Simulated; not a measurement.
# BSi (doublet): one geometry, many settings at distance Si1–B2 = 1.728 Å

Aim: run BSi (doublet) at one geometry under a spread of methods and options, and see what each costs and gives.

The runs use an electronic-structure code, Gaussian basis; the settings change from run to run.

26 further runs of the same task are left out: 5 for a known fault of the program, 17 that didn't finish, 4 set aside as unsound or not needed.

**1. What is computed**

The geometry derives from a PBE0/def2-TZVP stationary point (not a proven minimum). One bond is set to the value named and the two fragments are kept rigid.

2 atoms, charge 0, spin multiplicity 2.

Atoms are counted from 1 here; the program's logs count them from 0.

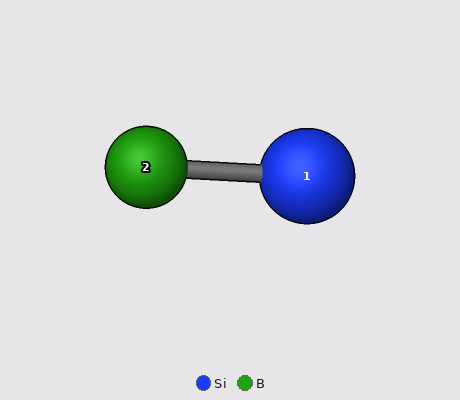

The geometry (silicon blue, boron green); atoms are numbered from 1 in the order of the file.

**2. CASCI(3,7)/cc-pVDZ**

Contents of in.yaml:

```yaml
crystal:
  periodic: [false, false, false]
  atoms:
    - {symbol: Si, position_ang: [0.000000, 0.000000, 0.000000]}
    - {symbol: B, position_ang: [0.000000, 0.000000, 1.728000]}
basis:
  gaussian: {orbitals: cc-pVDZ}
magnetization: {spin_polarized: false, initial_magnetization: 1}
correlation: {active_space: {window: {electrons: 3, orbitals: 7}, fixed_orbitals: true}}
```

Run with:

```sh
$ dft run in.yaml --threads 1 --pin off --events-out ev --progress --plain --max-ram 2393MiB
```

The log of the run:

```text
Functional definition: HF
  name "HF"
  cite "Fock, Z. Phys. 61, 126 (1930) doi:10.1007/BF01340294"
  parent pbe
  exchange = exact_x
  correlation = 0
318 factors; integrals over basis functions are off by at most 1.2e-3 eV
mean field evaluation 1: about -8526.8555 eV, gradient 5.1e0 eV
mean field evaluation 2: about -8526.9774 eV, gradient 5.3e0 eV
mean field evaluation 4: about -8527.2865 eV, gradient 1.7e0 eV
mean field evaluation 8: about -8527.3584 eV, gradient 4.3e-1 eV
mean field evaluation 16: about -8527.3648 eV, gradient 1.6e-6 eV
mean field evaluation 32: about -8527.6856 eV, gradient 1.3e0 eV
mean field evaluation 64: about -8520.8619 eV, gradient 1.0e1 eV
mean field evaluation 96: about -8524.3480 eV, gradient 6.5e0 eV
mean field evaluation 128: about -8524.6131 eV, gradient 1.9e1 eV
mean field evaluation 160: about -8526.4955 eV, gradient 8.5e-1 eV
mean field evaluation 192: about -8526.5121 eV, gradient 6.8e-1 eV
mean field -8527.71477416 eV, -313.3877376578 hartree, gradient 1.2e-6 eV, S^2 0.750000; 14 other end points of the search recorded, 0 dependent functions left out
reference -8527.71477416 eV, -313.3877376578 hartree; 10, 9 occupied and 22, 23 virtual orbitals, 318 factors
state -8528.25045720 eV, -313.4074236463 hartree
Total energy: -8528.25045720 eV, -313.4074236463 hartree
```

It took 0.6 s on 1 thread of Arm Neoverse V1, shared host.

From the report: 39 determinants; active occupations 1.54, 1.00, 0.40, 0.05, 0.01, 0.00, 0.00.

**3. NEVPT4(SD)(7,5)/cc-pVDZ**

Edit in.yaml of step 2 so:

```diff
@@ -8,2 +8,2 @@
 magnetization: {spin_polarized: false, initial_magnetization: 1}
-correlation: {active_space: {window: {electrons: 3, orbitals: 7}, fixed_orbitals: true}}
+correlation: {method: fic_nevpt4_sd, electrons: outside_noble_gas, active_space: {window: {electrons: 7, orbitals: 5}}}
```

Same command.

The log of the run:

```text
Functional definition: HF
  name "HF"
  cite "Fock, Z. Phys. 61, 126 (1930) doi:10.1007/BF01340294"
  parent pbe
  exchange = exact_x
  correlation = 0
318 factors; integrals over basis functions are off by at most 1.2e-3 eV
mean field evaluation 1: about -8526.8555 eV, gradient 5.1e0 eV
mean field evaluation 2: about -8526.9774 eV, gradient 5.3e0 eV
mean field evaluation 4: about -8527.2865 eV, gradient 1.7e0 eV
mean field evaluation 8: about -8527.3584 eV, gradient 4.3e-1 eV
mean field evaluation 16: about -8527.3648 eV, gradient 1.6e-6 eV
mean field evaluation 32: about -8527.6856 eV, gradient 1.3e0 eV
mean field evaluation 64: about -8520.8619 eV, gradient 1.0e1 eV
mean field evaluation 96: about -8524.3480 eV, gradient 6.5e0 eV
mean field evaluation 128: about -8524.6131 eV, gradient 1.9e1 eV
mean field evaluation 160: about -8526.4955 eV, gradient 8.5e-1 eV
mean field evaluation 192: about -8526.5121 eV, gradient 6.8e-1 eV
mean field evaluation 224: about -8527.3648 eV, gradient 1.6e-6 eV
mean field -8527.71477416 eV, -313.3877376578 hartree, gradient 1.2e-6 eV, S^2 0.750000; 14 other end points of the search recorded, 0 dependent functions left out
reference -8527.71477416 eV, -313.3877376578 hartree; 10, 9 occupied and 22, 23 virtual orbitals, 318 factors
state -8528.46608020 eV, -313.4153476453 hartree
state -8528.46608020 eV, -313.4153476453 hartree; corrected -8531.79718747 eV, -313.5377635795 hartree
state -8528.41156536 eV, -313.4133442620 hartree
state -8528.41156536 eV, -313.4133442620 hartree; corrected -8532.24351158 eV, -313.5541656884 hartree
state -8528.41156536 eV, -313.4133442620 hartree; corrected -8532.24351158 eV, -313.5541656884 hartree
state -8528.32481178 eV, -313.4101561267 hartree
state -8528.32481178 eV, -313.4101561267 hartree; corrected -8532.00752841 eV, -313.5454934667 hartree
state -8528.41156536 eV, -313.4133442620 hartree; corrected -8532.24351158 eV, -313.5541656884 hartree
the orbitals are reached from a further start. From the first start the search ends at -8528.46606996 eV, -313.4153472690 hartree
WARN: the results are in doubt because another end's mean lies 0.055 eV lower, and its corrected mean 0.446 eV higher
Total energy: -8532.24351158 eV, -313.5541656884 hartree
In doubt: another end's mean lies 0.055 eV lower, and its corrected mean 0.446 eV higher
```

Run time: 2 s. Hardware: 1 thread of Arm Neoverse V1, shared host.

From the report: 50 determinants; active occupations 2.00, 2.00, 1.70, 1.00, 0.30. Mind the lines of doubt at the end of the log.

**4. NEVPT2(1,10)/cc-pVDZ**

Contents of in.yaml:

```yaml
crystal:
  periodic: [false, false, false]
  atoms:
    - {symbol: Si, position_ang: [0.000000, 0.000000, 0.000000]}
    - {symbol: B, position_ang: [0.000000, 0.000000, 1.728000]}
basis:
  gaussian: {orbitals: cc-pVDZ}
magnetization: {spin_polarized: false, initial_magnetization: 1}
correlation: {method: sc_nevpt2, electrons: valence, active_space: {window: {electrons: 1, orbitals: 10}, states: [{multiplicity: 2, weights: [1, 1, 1, 0.5]}]}}
```

Launched as before.

The log of the run:

```text
Functional definition: HF
  name "HF"
  cite "Fock, Z. Phys. 61, 126 (1930) doi:10.1007/BF01340294"
  parent pbe
  exchange = exact_x
  correlation = 0
575 factors; integrals over basis functions are off by at most 1.8e-7 eV
mean field evaluation 1: about -8526.8540 eV, gradient 5.1e0 eV
mean field evaluation 2: about -8526.9773 eV, gradient 5.3e0 eV
mean field evaluation 4: about -8527.2865 eV, gradient 1.7e0 eV
mean field evaluation 8: about -8527.3584 eV, gradient 4.3e-1 eV
mean field evaluation 16: about -8527.3648 eV, gradient 1.8e-6 eV
mean field evaluation 32: about -8527.6850 eV, gradient 1.3e0 eV
mean field evaluation 64: about -8520.8614 eV, gradient 1.0e1 eV
mean field evaluation 96: about -8524.3478 eV, gradient 6.5e0 eV
mean field evaluation 128: about -8524.6123 eV, gradient 1.9e1 eV
mean field evaluation 160: about -8526.4947 eV, gradient 8.5e-1 eV
mean field evaluation 192: about -8526.5121 eV, gradient 6.9e-1 eV
mean field evaluation 224: about -8527.3648 eV, gradient 1.8e-6 eV
mean field -8527.71478800 eV, -313.3877381663 hartree, gradient 1.1e-6 eV, S^2 0.750000; 14 other end points of the search recorded, 0 dependent functions left out
reference -8527.71478800 eV, -313.3877381663 hartree; 10, 9 occupied and 22, 23 virtual orbitals, 575 factors
state -8527.31842133 eV, -313.3731719599 hartree
state -8527.28821090 eV, -313.3720617471 hartree
state -8523.05312595 eV, -313.2164252457 hartree
state -8522.40380757 eV, -313.1925632352 hartree
state -8527.31842133 eV, -313.3731719599 hartree; corrected -8531.31343267 eV, -313.5199859188 hartree
state -8527.28821090 eV, -313.3720617471 hartree; corrected -8530.80990510 eV, -313.5014816218 hartree
state -8523.05312595 eV, -313.2164252457 hartree; corrected -8526.38243327 eV, -313.3387750329 hartree
state -8522.40380757 eV, -313.1925632352 hartree; corrected -8527.22644421 eV, -313.3697918630 hartree
WARN: 6 active orbitals are nearly empty or full. The corrections depend on them more than the energy does, and are more stable in an active space without them
Total energy: -8529.17685518 eV, -313.4414681443 hartree
```

It took 2.8 s on 1 thread of Arm Neoverse V1, shared host.

From the report: 5 determinants; active occupations (of the averaged states) 0.29, 0.29, 0.29, 0.14, 0.00, 0.00, 0.00, 0.00, 0.00, 0.00. The report marks this result as in doubt.

**5. CCSD(T) on ROHF/cc-pVDZ**

Contents of in.yaml:

```yaml
crystal:
  periodic: [false, false, false]
  atoms:
    - {symbol: Si, position_ang: [0.000000, 0.000000, 0.000000]}
    - {symbol: B, position_ang: [0.000000, 0.000000, 1.728000]}
basis:
  gaussian: {orbitals: cc-pVDZ}
magnetization: {spin_polarized: false, initial_magnetization: 1}
correlation: {method: ccsd_t, electrons: outside_noble_gas}
accuracy: high
output: {forces: true}
```

Same command.

The log of the run:

```text
Functional definition: HF
  name "HF"
  cite "Fock, Z. Phys. 61, 126 (1930) doi:10.1007/BF01340294"
  parent pbe
  exchange = exact_x
  correlation = 0
616 factors; integrals over basis functions are off by at most 3.6e-9 eV
mean field evaluation 1: about -8526.8437 eV, gradient 5.1e0 eV
mean field evaluation 2: about -8526.9763 eV, gradient 5.3e0 eV
mean field evaluation 4: about -8527.2866 eV, gradient 1.7e0 eV
mean field evaluation 8: about -8527.3582 eV, gradient 4.4e-1 eV
mean field evaluation 16: about -8527.3648 eV, gradient 5.6e-7 eV
mean field evaluation 32: about -8527.3648 eV, gradient 5.7e-4 eV
mean field evaluation 64: about -8527.6851 eV, gradient 1.3e0 eV
mean field evaluation 96: about -8526.5187 eV, gradient 1.9e-8 eV
mean field evaluation 128: about -8527.3648 eV, gradient 6.4e-9 eV
mean field evaluation 160: about -8527.3648 eV, gradient 3.9e-8 eV
mean field evaluation 192: about -8527.7145 eV, gradient 6.2e-2 eV
mean field evaluation 224: about -8526.5187 eV, gradient 3.0e-4 eV
mean field evaluation 256: about -8524.6091 eV, gradient 1.9e1 eV
mean field evaluation 288: about -8527.3648 eV, gradient 1.6e-2 eV
mean field evaluation 320: about -8522.5365 eV, gradient 7.0e-2 eV
mean field evaluation 352: about -8526.4761 eV, gradient 2.8e0 eV
mean field evaluation 384: about -8523.8539 eV, gradient 1.1e1 eV
mean field evaluation 416: about -8523.0892 eV, gradient 1.2e1 eV
mean field evaluation 448: about -8523.0496 eV, gradient 1.8e0 eV
mean field evaluation 480: about -8527.3648 eV, gradient 2.4e-2 eV
mean field evaluation 512: about -8527.7147 eV, gradient 5.9e-2 eV
mean field evaluation 544: about -8526.5187 eV, gradient 6.3e-4 eV
mean field evaluation 576: about -8523.1784 eV, gradient 2.3e-1 eV
mean field evaluation 608: about -8523.4617 eV, gradient 2.4e1 eV
mean field evaluation 640: about -8527.3399 eV, gradient 1.1e0 eV
mean field evaluation 672: about -8522.4694 eV, gradient 8.3e-1 eV
mean field evaluation 704: about -8519.8492 eV, gradient 3.0e1 eV
mean field evaluation 736: about -8527.7148 eV, gradient 2.1e-3 eV
mean field evaluation 768: about -8523.1617 eV, gradient 1.5e-3 eV
mean field evaluation 800: about -8519.0028 eV, gradient 3.3e-3 eV
mean field -8527.71478804 eV, -313.3877381677 hartree, gradient 1.4e-8 eV, S^2 0.750000; 15 other end points of the search recorded, 0 dependent functions left out
mean field evaluation 832: about -8528.0770 eV, gradient 5.7e-1 eV
mean field evaluation 864: about -8526.9833 eV, gradient 4.5e0 eV
mean field evaluation 896: about -8528.7907 eV, gradient 3.8e-1 eV
mean field evaluation 928: about -8528.0680 eV, gradient 7.7e-9 eV
mean field evaluation 960: about -8527.4203 eV, gradient 1.2e-3 eV
mean field evaluation 992: about -8527.4338 eV, gradient 5.9e-1 eV
mean field evaluation 1024: about -8528.1468 eV, gradient 3.2e-1 eV
mean field evaluation 1056: about -8528.0643 eV, gradient 3.5e-1 eV
mean field evaluation 1088: about -8528.7866 eV, gradient 8.1e-1 eV
mean field evaluation 1120: about -8528.7965 eV, gradient 9.5e-1 eV
mean field evaluation 1152: about -8527.3543 eV, gradient 4.4e-1 eV
mean field evaluation 1184: about -8527.3585 eV, gradient 2.5e-1 eV
determinant -8527.71478804 eV, -313.3877381677 hartree, with singles and doubles -8531.87905831 eV, -313.5407722774 hartree
determinant -8527.36482706 eV, -313.3748773389 hartree, with singles and doubles -8532.30002751 eV, -313.5562426102 hartree
determinant -8526.51867792 eV, -313.3437819317 hartree, with singles and doubles -8530.65042809 eV, -313.4956209498 hartree
determinant -8524.45806435 eV, -313.2680557798 hartree, with singles and doubles -8529.52449879 eV, -313.4542438112 hartree
determinant -8527.71478804 eV, -313.3877381677 hartree, with singles and doubles -8531.88182905 eV, -313.5408741005 hartree
determinant -8527.36482706 eV, -313.3748773389 hartree, with singles and doubles -8532.29873686 eV, -313.5561951797 hartree
mean field evaluation 1216: about -8527.1886 eV, gradient 1.1e0 eV
unrestricted determinant -8528.87686877 eV, -313.4304438471 hartree, S^2 1.7887
6 core orbitals not correlated: weight in the atoms' cores, before any rotation towards them, 1.000 or more for the frozen orbitals, at most 0.000 for the correlated occupied ones
reference -8527.36482706 eV, -313.3748773389 hartree; 4, 3 occupied and 22, 23 virtual orbitals, 616 factors
second order -4.08494623 eV of doubles, -0.03990047 eV of singles
cycle   1  -4.93391024 eV  change   -4.4e-7 eV  update   3.8e-6
cycle   2  -4.93390773 eV  change    2.5e-6 eV  update   3.2e-6
cycle   3  -4.93390787 eV  change   -1.4e-7 eV  update   1.8e-6
cycle   4  -4.93390673 eV  change    1.1e-6 eV  update   1.2e-6
cycle   5  -4.93390698 eV  change   -2.5e-7 eV  update   6.6e-7
cycle   6  -4.93390749 eV  change   -5.1e-7 eV  update   3.2e-7
cycle   7  -4.93390789 eV  change   -4.0e-7 eV  update   1.9e-7
cycle   8  -4.93390787 eV  change    1.3e-8 eV  update   1.2e-7
cycle   9  -4.93390785 eV  change    2.7e-8 eV  update   6.7e-8
cycle  10  -4.93390784 eV  change    4.2e-9 eV  update   5.5e-8
cycle  11  -4.93390772 eV  change    1.3e-7 eV  update   1.8e-7
cycle  12  -4.93390779 eV  change   -7.2e-8 eV  update   8.7e-8
cycle  13  -4.93390777 eV  change    1.7e-8 eV  update   3.7e-8
cycle  14  -4.93390776 eV  change    1.3e-8 eV  update   2.2e-8
cycle  15  -4.93390776 eV  change    3.7e-9 eV  update   1.3e-8
cycle  16  -4.93390776 eV  change    1.2e-9 eV  update   7.0e-9
cycle  17  -4.93390776 eV  change   -2.7e-9 eV  update   3.1e-9
cycle  18  -4.93390776 eV  change  -8.9e-10 eV  update   1.1e-9
cycle  19  -4.93390776 eV  change  -4.5e-10 eV  update  4.2e-10
cycle  20  -4.93390776 eV  change  -2.3e-10 eV  update  2.1e-10
perturbative correction -0.37751267 eV, -0.0138733347 hartree
the calculation of the forces begins
Total energy: -8532.67624749 eV, -313.5700684395 hartree
Atom 0 at     0.000000     0.000000     0.000000 Å, force     0.000000    -0.000000    -3.815262 eV/Å
Atom 1 at     0.000000     0.000000     1.728000 Å, force    -0.000000     0.000000     3.815262 eV/Å
Dipole moment:     0.000000    -0.000000    -0.122293 e Å
```

Run time: 6 s. Hardware: 1 thread of Arm Neoverse V1, shared host.

From the report: correlation -5.3114 eV; T1 0.056; largest double amplitude 0.17.

**6. BCCD/def2-SVPD**

Contents of in.yaml:

```yaml
crystal:
  periodic: [false, false, false]
  atoms:
    - {symbol: Si, position_ang: [0.000000, 0.000000, 0.000000]}
    - {symbol: B, position_ang: [0.000000, 0.000000, 1.728000]}
basis:
  gaussian: {orbitals: def2-SVPD}
magnetization: {spin_polarized: true, initial_magnetization: 1}
hamiltonian: {xc: {name: PBE}}
correlation: {method: bccd, electrons: all}
```

Launched as before.

The log of the run:

```text
Functional definition: PBE
  name "PBE"
  cite "Perdew, Burke & Ernzerhof, Phys. Rev. Lett. 77, 3865 (1996) doi:10.1103/PhysRevLett.77.3865"
  parent pbe
  parameter kappa = 0.804
  parameter beta = 0.06672455060314922
  exchange = pbe_x(kappa = kappa, mu = beta*pi^2/3)
  correlation = pbe_c(beta = beta)
429 factors; integrals over basis functions are off by at most 8.6e-4 eV
mean field evaluation 1: about -8536.5386 eV, gradient 1.8e1 eV
mean field evaluation 2: about -8536.5386 eV, gradient 1.8e1 eV
mean field evaluation 4: about -8533.1815 eV, gradient 2.5e1 eV
mean field evaluation 8: about -8539.1482 eV, gradient 8.1e-1 eV
mean field evaluation 16: about -8539.1579 eV, gradient 7.0e-2 eV
mean field evaluation 32: about -8538.7103 eV, gradient 6.5e0 eV
mean field evaluation 64: about -8539.4297 eV, gradient 1.0e-1 eV
mean field evaluation 96: about -8539.3225 eV, gradient 4.6e-3 eV
mean field evaluation 128: about -8539.3225 eV, gradient 6.5e-5 eV
mean field evaluation 160: about -8538.5812 eV, gradient 5.4e-1 eV
mean field evaluation 192: about -8537.2606 eV, gradient 1.3e0 eV
mean field evaluation 224: about -8539.3157 eV, gradient 4.6e-1 eV
mean field evaluation 256: about -8539.3225 eV, gradient 3.3e-5 eV
mean field evaluation 288: about -8539.3795 eV, gradient 1.7e-1 eV
mean field -8539.43370626 eV, -313.8184004690 hartree, gradient 1.9e-7 eV, S^2 1.559262; 21 other end points of the search recorded, 0 dependent functions left out
reference -8524.72905658 eV, -313.2780145605 hartree; 10, 9 occupied and 34, 35 virtual orbitals, 429 factors
second order -4.07087392 eV of doubles, -0.36934639 eV of singles
cycle   1  -4.61312306 eV  change   -1.7e-1 eV  update   8.8e-2
cycle   2  -4.81366576 eV  change   -2.0e-1 eV  update   3.7e-2
cycle   3  -4.90577070 eV  change   -9.2e-2 eV  update   2.3e-2
cycle   4  -4.92473916 eV  change   -1.9e-2 eV  update   1.4e-2
cycle   5  -4.93192799 eV  change   -7.2e-3 eV  update   9.7e-3
cycle   6  -4.93869707 eV  change   -6.8e-3 eV  update   6.5e-3
cycle   7  -4.94105019 eV  change   -2.4e-3 eV  update   4.1e-3
cycle   8  -4.94456891 eV  change   -3.5e-3 eV  update   3.1e-3
cycle   9  -4.94686492 eV  change   -2.3e-3 eV  update   2.4e-3
cycle  10  -4.94830045 eV  change   -1.4e-3 eV  update   1.8e-3
cycle  11  -4.95000188 eV  change   -1.7e-3 eV  update   1.4e-3
cycle  12  -4.95076036 eV  change   -7.6e-4 eV  update   1.1e-3
cycle  13  -4.95104707 eV  change   -2.9e-4 eV  update   8.7e-4
cycle  14  -4.95115940 eV  change   -1.1e-4 eV  update   7.6e-4
cycle  15  -4.95107443 eV  change    8.5e-5 eV  update   7.0e-4
cycle  16  -4.95109344 eV  change   -1.9e-5 eV  update   6.7e-4
cycle  17  -4.95103713 eV  change    5.6e-5 eV  update   6.4e-4
cycle  18  -4.95094282 eV  change    9.4e-5 eV  update   6.3e-4
cycle  19  -4.95087804 eV  change    6.5e-5 eV  update   6.2e-4
cycle  20  -4.95075461 eV  change    1.2e-4 eV  update   6.0e-4
cycle  21  -4.95273675 eV  change   -2.0e-3 eV  update   5.6e-4
cycle  22  -4.95263318 eV  change    1.0e-4 eV  update   6.5e-4
cycle  23  -4.95256502 eV  change    6.8e-5 eV  update   6.4e-4
cycle  24  -4.95352902 eV  change   -9.6e-4 eV  update   6.3e-4
cycle  25  -4.95524672 eV  change   -1.7e-3 eV  update   7.4e-4
cycle  26  -4.95420256 eV  change    1.0e-3 eV  update   9.4e-4
cycle  27  -4.95286528 eV  change    1.3e-3 eV  update   8.1e-4
cycle  28  -4.95301003 eV  change   -1.4e-4 eV  update   6.5e-4
cycle  29  -4.95062086 eV  change    2.4e-3 eV  update   6.6e-4
cycle  30  -4.94973584 eV  change    8.9e-4 eV  update   4.7e-4
cycle  31  -4.94975364 eV  change   -1.8e-5 eV  update   4.1e-4
cycle  32  -4.94911021 eV  change    6.4e-4 eV  update   3.5e-4
cycle  33  -4.94873433 eV  change    3.8e-4 eV  update   3.1e-4
cycle  34  -4.94792306 eV  change    8.1e-4 eV  update   2.7e-4
cycle  35  -4.94946599 eV  change   -1.5e-3 eV  update   2.3e-4
cycle  36  -4.94607728 eV  change    3.4e-3 eV  update   2.7e-4
cycle  37  -4.95029594 eV  change   -4.2e-3 eV  update   3.0e-4
cycle  38  -4.94780374 eV  change    2.5e-3 eV  update   3.3e-4
cycle  39  -4.94725908 eV  change    5.4e-4 eV  update   9.2e-5
cycle  40  -4.94881888 eV  change   -1.6e-3 eV  update   1.4e-4
cycle  41  -4.94809242 eV  change    7.3e-4 eV  update   1.0e-4
cycle  42  -4.94792281 eV  change    1.7e-4 eV  update   3.0e-5
cycle  43  -4.94800574 eV  change   -8.3e-5 eV  update   3.0e-5
cycle  44  -4.94804448 eV  change   -3.9e-5 eV  update   1.4e-5
cycle  45  -4.94801990 eV  change    2.5e-5 eV  update   7.7e-6
cycle  46  -4.94801735 eV  change    2.5e-6 eV  update   4.9e-6
Total energy: -8529.67707393 eV, -313.4598508442 hartree
```

Wall time 16 s (1 thread of Arm Neoverse V1, shared host).

From the report: ⟨S²⟩ of the determinant 1.559 (pure doublet: 0.75); correlation -4.9480 eV; largest double amplitude 0.13. The determinant is far from a pure spin state, so its energy mixes those of several spin states (harmless only where they are near-degenerate, as at dissociation).

**7. All runs side by side**

Where basis and cores are those of an earlier FCI/cc-pVDZ run (-8532.7606 eV), and the state is the same kind, the miss against it is given. † marks a result that the program doubts.

```csv
level,correlated,functions,energy (eV),from FCI (meV),time
"CASCI(3,7)/cc-pVDZ",,32,-8528.2505,4510.1,0.6 s
"NEVPT4(SD)(7,5)/cc-pVDZ †",outside noble gas,32,-8532.2435,517.1,2 s
"NEVPT2(1,10)/cc-pVDZ (mean of several states) †",valence,32,-8529.1769,,2.8 s
CCSD(T) on ROHF/cc-pVDZ,outside noble gas,32,-8532.6762,84.4,6 s
BCCD/def2-SVPD (on PBE orbitals),all,44,-8529.6771,,16 s
```

**8. Outcome**

```
quantity                                   value
    runs                                       5
quickest               CASCI(3,7)/cc-pVDZ, 0.6 s
 slowest  BCCD/def2-SVPD (on PBE orbitals), 16 s
```

In words: Total energies in different bases, with other cores or another treatment of relativity can't be set against each other. BCCD/def2-SVPD (on PBE orbitals) took 26 times as long as CASCI(3,7)/cc-pVDZ; the jobs differ in more than the method. Among the correlated runs with a miss given, it spans +84 to +517 meV. Hartree-Fock, CASSCF and CASCI lack dynamic correlation by design.
